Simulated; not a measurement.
# SrBi₃: a phonon dispersion with imaginary modes

SrBi₃ in the cubic space group Pm3̄m, with a = 4.935 Å. The plot shows phonons computed with LDA from force constants that density-functional perturbation theory gave on 2 × 2 × 2 wavevectors (a plane-wave cutoff of 420 eV and 8 × 8 × 8 k-points), at the computed lattice constants.

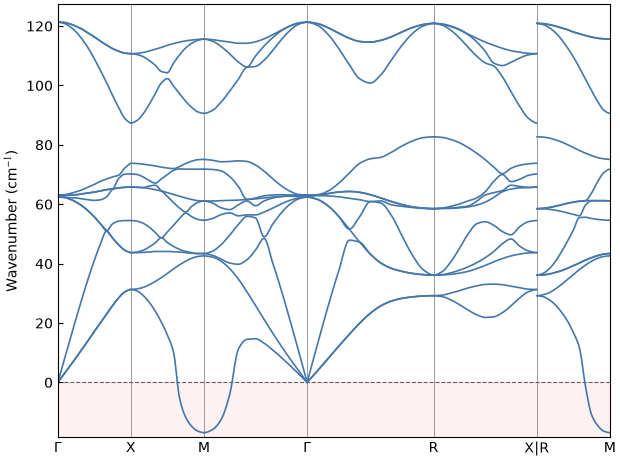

Imaginary frequencies are drawn below zero, as usual. One branch dips below zero; the softest mode has 16.9i cm⁻¹, at M. A static lattice of this kind isn't a minimum of the energy with LDA: displacing the atoms along the softest mode lowers it. In it Bi has 100 % of the kinetic energy. So small an imaginary frequency can change sign with the volume or the settings. Vibrations at finite temperature, which this calculation leaves out, can still hold such a structure together.

Cost of the run (DFPT phonons, LDA, SrBi3, 4 atoms, k-mesh 8×8×8, cutoff 420 eV, q-mesh 2×2×2): 5.6 min of wall time on 2 threads of Intel Xeon Platinum 8488C (Sapphire Rapids), shared host.
